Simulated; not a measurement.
# Neighbours in Ba₂CaMoO₆, shell by shell

Ba₂CaMoO₆, cubic, space group Fm3̄m (No. 225); a = 8.275 Å. The picture shows the structure after relaxing cell and atoms with PBEsol with D3(BJ) dispersion.

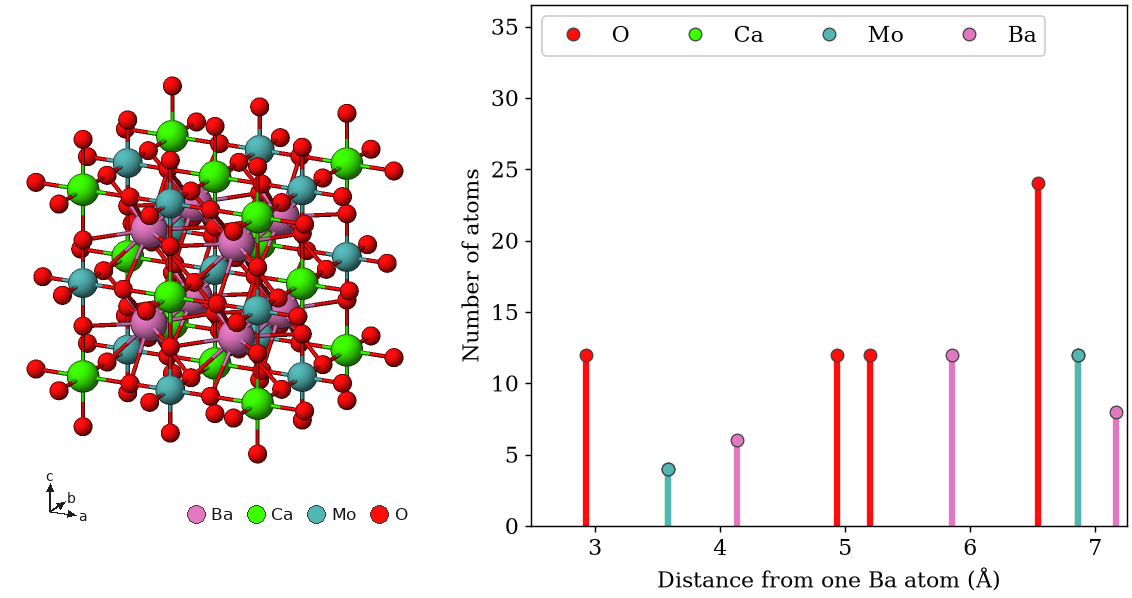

Counting outward from one Ba, the atoms come in shells: 12 O at 2.93 Å, 4 Ca at 3.58 Å, 4 Mo at 3.58 Å and 6 Ba at 4.14 Å. These are the distances at which a pair distribution function of the crystal peaks. The nearest other Ba atoms lie 4.14 Å away, 1.41 times as far as the first shell.

| distance (Å) | element | atoms |
| --- | --- | --- |
| 2.930 | O | 12 |
| 3.583 | Ca | 4 |
| 3.583 | Mo | 4 |
| 4.138 | Ba | 6 |
| 4.938 | O | 12 |
| 5.199 | O | 12 |
| 5.851 | Ba | 12 |
| 6.544 | O | 24 |
| 6.861 | Ca | 12 |
| 6.861 | Mo | 12 |
| 7.167 | Ba | 8 |

The relaxed cell's volume is 3.7 % smaller than the measured one.

The run (cell relaxation, PBEsol-D3(BJ), Ba2CaMoO6, 10 atoms, k-mesh 6×6×6, cutoff 420 eV) took 20 s on 4 threads of Arm Neoverse V1, shared host.
